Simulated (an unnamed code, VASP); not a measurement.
**YSi2Ni2 in two plane-wave programs**

Wanted: the spread between two codes on one cell, functional and k mesh.

Calculated with the unnamed code; plane waves, with VASP 6.6.1 beside it; single point at LDA and relaxation of cell and atoms at r2SCAN with rVV10.

## 1. The starting structure

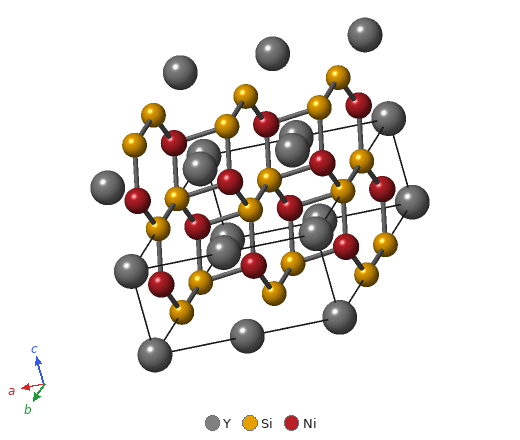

Start, viewed from a free direction; yttrium grey, silicon orange, nickel red. 1×1×2 cells are drawn. Some periodic images of atoms are drawn too.

Structure file:

```cif
data_structure
_symmetry_space_group_name_H-M 'P 1'
_symmetry_Int_Tables_number 1
_cell_length_a 11.0702
_cell_length_b 9.5500
_cell_length_c 3.9590
_cell_angle_alpha 90.000
_cell_angle_beta 69.046
_cell_angle_gamma 30.382
_cell_volume 149.68
loop_
_atom_site_label
_atom_site_type_symbol
_atom_site_fract_x
_atom_site_fract_y
_atom_site_fract_z
_atom_site_occupancy
Y1 Y 0.00000 0.00000 0.00000 1
Y2 Y 0.50000 0.00000 0.00000 1
Si3 Si 0.00000 0.37000 0.00000 1
Si4 Si 0.50000 0.37000 0.00000 1
Si5 Si 0.00000 0.63000 0.00000 1
Si6 Si 0.50000 0.63000 0.00000 1
Ni7 Ni 0.00000 0.25000 0.50000 1
Ni8 Ni 0.50000 0.25000 0.50000 1
Ni9 Ni 0.50000 0.75000 0.50000 1
Ni10 Ni 0.00000 0.75000 0.50000 1
```

## 2. VASP: single point, LDA

With cell and atoms fixed, the geometry can't cause a difference; cores, projectors, grids and the points listed under the comparison can.

Lines of VASP's logs that name or quote its potential files are left out.

Contents of INCAR:

```
SYSTEM = YSi2Ni2
PREC = Accurate
ENCUT = 400
EDIFF = 1E-06
NELM = 100
ISMEAR = -1
SIGMA = 0.05
LREAL = .FALSE.
ALGO = Normal
GGA = CA
NBANDS = 54
ISPIN = 2
MAGMOM = 0 0 0 0 0 0 1 -1 1 -1
LASPH = .TRUE.
LMAXMIX = 4
LORBIT = 11
LWAVE = .FALSE.
LCHARG = .FALSE.
KPAR = 8
ISIF = 2
```

Contents of POSCAR:

```
YSi2Ni2
1.0
   -3.9590000000      3.9590000000      9.5500000000
    0.0000000000      0.0000000000      9.5500000000
    0.0000000000      3.9590000000      0.0000000000
Y Si Ni
2 4 4
Direct
    0.0000000000      0.0000000000      0.0000000000
    0.5000000000      0.0000000000      0.0000000000
    0.0000000000      0.3700000000      0.0000000000
    0.5000000000      0.3700000000      0.0000000000
    0.0000000000      0.6300000000      0.0000000000
    0.5000000000      0.6300000000      0.0000000000
    0.0000000000      0.2500000000      0.5000000000
    0.5000000000      0.2500000000      0.5000000000
    0.5000000000      0.7500000000      0.5000000000
    0.0000000000      0.7500000000      0.5000000000
```

Contents of KPOINTS:

```
Automatic mesh
0
Gamma
8 8 8
0 0 0
```

PAW data sets: Y_sv, Si and Ni (PBE family, release 64).

The run is started by

```sh
$ mpirun -np 8 vasp_std
```

Numbers of over 12 decimals in the logs are rounded to 6 here.

What it wrote:

```text
[banner, memory and clock lines left out]
running    8 mpi-ranks, on    1 nodes
 distrk:  each k-point on    1 cores,    8 groups
 distr:  one band on    1 cores,    1 groups

 POSCAR found type information on POSCAR Y SiNi
 POSCAR found :  3 types and      10 ions
|                                                                             |
|           W    W    AA    RRRRR   N    N  II  N    N   GGGG   !!!           |
|           W    W   A  A   R    R  NN   N  II  NN   N  G    G  !!!           |
|           W    W  A    A  R    R  N N  N  II  N N  N  G       !!!           |
|           W WW W  AAAAAA  RRRRR   N  N N  II  N  N N  G  GGG   !            |
|           WW  WW  A    A  R   R   N   NN  II  N   NN  G    G                |
|           W    W  A    A  R    R  N    N  II  N    N   GGGG   !!!           |
|                                                                             |
|     For optimal performance we recommend to set                             |
|       NCORE = 2 up to number-of-cores-per-socket                            |
|     NCORE specifies how many cores store one orbital (NPAR=cpu/NCORE).      |
|     This setting can greatly improve the performance of VASP for DFT.       |
|     The default, NCORE=1 might be grossly inefficient on modern             |
|     multi-core architectures or massively parallel machines. Do your        |
|     Unfortunately you need to use the default for GW and RPA                |
|     calculations (for HF NCORE is supported but not extensively tested      |
|     yet).                                                                   |
|                                                                             |

|                                                                             |
|               ----> ADVICE to this user running VASP <----                  |
|                                                                             |
|     You enforced a specific xc type in the INCAR file but a different       |
|     [... a line on the potential file left out ...]
|     I HOPE YOU KNOW WHAT YOU ARE DOING!                                     |
|                                                                             |

 LDA part: xc-table for (Slater(with rela. corr.)+CA(PZ))
 , standard interpolation
 POSCAR, INCAR and KPOINTS ok, starting setup
 FFT: planning ... GRIDC
 FFT: planning ... GRID_SOFT
 FFT: planning ... GRID
 WAVECAR not read
 entering main loop
       N       E                     dE             d eps       ncg     rms          rms(c)
DAV:   1     0.523033305380E+03    0.52303E+03   -0.28236E+04 16200   0.131E+03
DAV:   2    -0.285151254287E+02   -0.55155E+03   -0.52512E+03 16332   0.352E+02
DAV:   3    -0.787480292563E+02   -0.50233E+02   -0.47518E+02 19666   0.114E+02
DAV:   4    -0.823920177692E+02   -0.36440E+01   -0.36029E+01 26922   0.240E+01
DAV:   5    -0.825355328668E+02   -0.14352E+00   -0.14331E+00 24108   0.413E+00    0.555E+01
DAV:   6    -0.996012644052E+02   -0.17066E+02   -0.19528E+02 19326   0.157E+02    0.501E+01
DAV:   7    -0.726313036698E+02    0.26970E+02   -0.86348E+01 22516   0.111E+02    0.212E+01
DAV:   8    -0.760761222689E+02   -0.34448E+01   -0.20524E+01 24976   0.288E+01    0.253E+01
DAV:   9    -0.732316264850E+02    0.28445E+01   -0.13114E+01 21700   0.386E+01    0.945E+00
DAV:  10    -0.733855175137E+02   -0.15389E+00   -0.92690E-01 20302   0.671E+00    0.621E+00
DAV:  11    -0.733550607130E+02    0.30457E-01   -0.17948E-01 23146   0.518E+00    0.321E+00
DAV:  12    -0.733525054419E+02    0.25553E-02   -0.35428E-02 23204   0.965E-01    0.159E+00
DAV:  13    -0.733465575343E+02    0.59479E-02   -0.65520E-03 25980   0.824E-01    0.603E-01
DAV:  14    -0.733473107622E+02   -0.75323E-03   -0.24669E-03 23346   0.398E-01    0.442E-01
DAV:  15    -0.733465046157E+02    0.80615E-03   -0.75474E-04 23590   0.297E-01    0.232E-01
DAV:  16    -0.733462637428E+02    0.24087E-03   -0.50742E-04 24630   0.193E-01    0.773E-02
DAV:  17    -0.733462491096E+02    0.14633E-04   -0.13736E-04 23824   0.950E-02    0.262E-02
DAV:  18    -0.733462575468E+02   -0.84372E-05   -0.18126E-05 23782   0.389E-02    0.377E-02
DAV:  19    -0.733462509102E+02    0.66366E-05   -0.94539E-06 20406   0.329E-02    0.211E-02
DAV:  20    -0.733462503045E+02    0.60572E-06   -0.11555E-06 10106   0.676E-03
   1 F= -.73346250E+02 E0= -.73318073E+02  d E =-.563555E-01  mag=     0.0000
```

Parts of OUTCAR (step 2):

```text
ion  position               nearest neighbor table
   1  0.000  0.000  0.000-   6 3.06   6 3.06   4 3.06   4 3.06   6 3.06   6 3.06   4 3.06   4 3.06
                             7 3.10   8 3.10   7 3.10   9 3.10   9 3.10  10 3.10  10 3.10   8 3.10
   2  0.500  0.000  0.000-   5 3.06   5 3.06   3 3.06   3 3.06   5 3.06   5 3.06   3 3.06   3 3.06
                             8 3.10   7 3.10   8 3.10   9 3.10  10 3.10  10 3.10   9 3.10   7 3.10
   3  0.000  0.370  0.000-   7 2.29   7 2.29   9 2.29   9 2.29   5 2.48   2 3.06   2 3.06   2 3.06
                             2 3.06   1 3.53
   4  0.500  0.370  0.000-   8 2.29   8 2.29  10 2.29  10 2.29   6 2.48   1 3.06   1 3.06   1 3.06
                             1 3.06   2 3.53
   5  0.000  0.630  0.000-  10 2.29   8 2.29  10 2.29   8 2.29   3 2.48   2 3.06   2 3.06   2 3.06
                             2 3.06   1 3.53
   6  0.500  0.630  0.000-   9 2.29   7 2.29   9 2.29   7 2.29   4 2.48   1 3.06   1 3.06   1 3.06
                             1 3.06   2 3.53
   7  0.000  0.250  0.500-   3 2.29   3 2.29   6 2.29   6 2.29   9 2.80   9 2.80   9 2.80   9 2.80
                             2 3.10   1 3.10   2 3.10   1 3.10
   8  0.500  0.250  0.500-   4 2.29   4 2.29   5 2.29   5 2.29  10 2.80  10 2.80  10 2.80  10 2.80
                             1 3.10   1 3.10   2 3.10   2 3.10
   9  0.500  0.750  0.500-   6 2.29   3 2.29   6 2.29   3 2.29   7 2.80   7 2.80   7 2.80   7 2.80
                             2 3.10   1 3.10   1 3.10   2 3.10
  10  0.000  0.750  0.500-   5 2.29   4 2.29   5 2.29   4 2.29   8 2.80   8 2.80   8 2.80   8 2.80
                             1 3.10   2 3.10   2 3.10   1 3.10

  LATTYP: Found a simple tetragonal cell.
 ALAT       =     3.9590000000
 C/A-ratio  =     2.4122253094

 Subroutine GETGRP returns: Found 16 space group operations
 (whereof 16 operations were pure point group operations)

The static configuration has the point symmetry D_4h.

 Found     75 irreducible k-points:

   k-points           NKPTS =     75   k-points in BZ     NKDIM =     75   number of bands    NBANDS=     54

   dimension x,y,z NGX =    72 NGY =   64 NGZ =   28
   dimension x,y,z NGXF=   144 NGYF=  128 NGZF=   56

   ENCUT  =  400.0 eV  29.40 Ry    5.42 a.u.  18.05 15.57  6.46*2*pi/ulx,y,z

   NELECT =      78.0000    total number of electrons

 k-points in reciprocal lattice and weights: Automatic mesh
   0.00000000  0.00000000  0.00000000       0.002
   0.12500000  0.00000000  0.00000000       0.008
   0.25000000  0.00000000  0.00000000       0.008
   0.37500000  0.00000000  0.00000000       0.008
   0.50000000  0.00000000  0.00000000       0.004
  -0.00000000  0.12500000  0.00000000       0.016
   0.12500000  0.12500000  0.00000000       0.004
   0.37500000  0.12500000  0.00000000       0.016
   0.50000000  0.12500000  0.00000000       0.016
[...]
0.37500000  0.37500000  0.50000000       0.004
   0.50000000  0.50000000  0.50000000       0.002

 average (electrostatic) potential at core
       1 -32.1374       2 -32.1374       3 -80.8017       4 -80.8017       5 -80.8017
       6 -80.8017       7 -83.2961       8 -83.2961       9 -83.2961      10 -83.2961

 E-fermi :   7.5247

 spin component 1
 k-point     1 :       0.0000    0.0000    0.0000
  band No.  band energies     occupation
    ...
     34       6.6452      1.00000
     35       6.6452      1.00000
     36       6.6498      1.00000
     37       6.6502      1.00000
     38       7.0867      0.99984
     39       7.9722      0.00013
     40       8.0086      0.00006
     41       9.5103      0.00000
     42       9.5103      0.00000
     43      10.4031      0.00000
    ...

 k-point     2 :       0.1250    0.0000    0.0000
  band No.  band energies     occupation
    ...
     34       6.1776      1.00000
     35       6.2568      1.00000
     36       6.9717      0.99998
     37       6.9818      0.99998
     38       7.0636      0.99990
     39       8.1396      0.00000
     40       8.4832      0.00000
     41       8.8731      0.00000
     42       9.3906      0.00000
     43       9.8091      0.00000
    ...

 k-point     3 :       0.2500    0.0000    0.0000
  band No.  band energies     occupation
    ...
     33       5.8798      1.00000
     34       5.9291      1.00000
     35       6.1001      1.00000
     36       6.7818      1.00000
     37       7.3143      0.98536
     38       7.5829      0.23813
     39       8.1516      0.00000
     40       8.4289      0.00000
     41       8.7936      0.00000
     42       8.8064      0.00000
    ...

 k-point     4 :       0.3750    0.0000    0.0000
  band No.  band energies     occupation
    ...
     33       5.6098      1.00000
     34       5.6442      1.00000
     35       6.5421      1.00000
     36       6.8262      1.00000
     37       7.3719      0.95502
     38       7.6780      0.04451
     39       7.7010      0.02859
     40       7.9011      0.00054
     41       8.3386      0.00000
     42       9.4143      0.00000
    ...

 k-point     5 :       0.5000    0.0000    0.0000
  band No.  band energies     occupation
    ...
     36       7.1075      0.99976
     37       7.1478      0.99947
     38       7.1478      0.99947
     39       7.4425      0.83813
     40       7.4425      0.83813
     41       9.2332      0.00000
     42       9.2332      0.00000
     43      10.2920      0.00000
     44      10.2920      0.00000
     45      10.7089      0.00000
    ...

 k-point     6 :      -0.0000    0.1250    0.0000
  band No.  band energies     occupation
    ...
     34       6.1692      1.00000
     35       6.2494      1.00000
     36       6.9819      0.99998
     37       7.0398      0.99994
     38       7.0573      0.99991
     39       8.0309      0.00004
     40       8.3598      0.00000
     41       8.9100      0.00000
     42       9.4018      0.00000
     43       9.8307      0.00000
    ...

  Total       -6.4178346     -6.4178346     -7.1497622      0.0000000      0.0000000      0.0000000
  in kB      -68.6949366    -68.6949366    -76.5293112      0.0000000      0.0000000      0.0000000
  external PRESSURE =     -71.3063948 kB  Pullay stress =       0.0000000 kB

  energy-cutoff  :      400.00
  volume of cell :      149.68
      direct lattice vectors                 reciprocal lattice vectors
    -3.959000000  3.959000000  9.550000000    -0.252589038  0.000000000  0.000000000
     0.000000000  0.000000000  9.550000000     0.252589038  0.000000000  0.104712042
     0.000000000  3.959000000  0.000000000     0.252589038  0.252589038  0.000000000

 POSITION                                       TOTAL-FORCE (eV/Angst)
 -----------------------------------------------------------------------------------
      0.00000      0.00000      0.00000         0.000000      0.000000     -0.000000
     -1.97950      1.97950      4.77500         0.000000      0.000000     -0.000000
      0.00000      0.00000      3.53350        -0.000000     -0.000000      0.110419
     -1.97950      1.97950      8.30850        -0.000000     -0.000000      0.110419
      0.00000      0.00000      6.01650         0.000000      0.000000     -0.110419
     -1.97950      1.97950     10.79150         0.000000      0.000000     -0.110419
      0.00000      1.97950      2.38750        -0.000000      0.000000     -0.000000
     -1.97950      3.95900      7.16250         0.000000      0.000000     -0.000000
     -1.97950      3.95900     11.93750         0.000000     -0.000000      0.000000
      0.00000      1.97950      7.16250         0.000000      0.000000      0.000000
 -----------------------------------------------------------------------------------
    total drift:                               -0.000000      0.000000      0.000000

  FREE ENERGIE OF THE ION-ELECTRON SYSTEM (eV)
  ---------------------------------------------------
  free  energy   TOTEN  =       -73.3462503045 eV

  energy  without entropy=      -73.2898948062  energy(sigma->0) =      -73.31807256

 total charge
# of ion       s       p       d       f       tot
--------------------------------------------------
    1        2.170   6.378   1.043   0.041   9.632
    2        2.170   6.378   1.043   0.041   9.632
    3        0.751   0.915   0.000   0.000   1.667
    4        0.751   0.915   0.000   0.000   1.667
    5        0.751   0.915   0.000   0.000   1.667
    6        0.751   0.915   0.000   0.000   1.667
    7        0.505   0.578   8.455   0.000   9.538
    8        0.505   0.578   8.455   0.000   9.538
    9        0.505   0.578   8.455   0.000   9.538
   10        0.505   0.578   8.455   0.000   9.538
--------------------------------------------------
tot          9.365  18.729  35.908   0.082  64.084

 magnetization (x)
# of ion       s       p       d       f       tot
--------------------------------------------------
    1        0.000   0.000   0.000   0.000   0.000
    2        0.000   0.000   0.000   0.000   0.000
    3        0.000   0.000   0.000   0.000   0.000
    4       -0.000  -0.000   0.000   0.000  -0.000
    5       -0.000  -0.000   0.000   0.000  -0.000
    6        0.000   0.000   0.000   0.000   0.000
    7        0.000   0.000   0.000   0.000   0.000
    8       -0.000  -0.000  -0.000   0.000  -0.000
    9        0.000   0.000   0.000   0.000   0.000
   10       -0.000  -0.000  -0.000   0.000  -0.000
--------------------------------------------------
tot          0.000   0.000   0.000   0.000   0.000

[... 1 further part left out ...]
```

The run ends at a pressure of -7.13 GPa, with forces up to 0.11 eV/Å.

(Continued in part 2 of 3.)

[Lines on the potential files, build, host, timing and source positions are cut from VASP's logs without a mark.]

[Logs are printed without paths, hosts, clocks, repeated set-up lines and the standing remarks that a program may print on its own settings, such as how far it seeks lower states.]

[Hosts, paths, dates, database ids (printed as entryN), source tags and the programs' standing remarks are cut or masked in the printed files.]
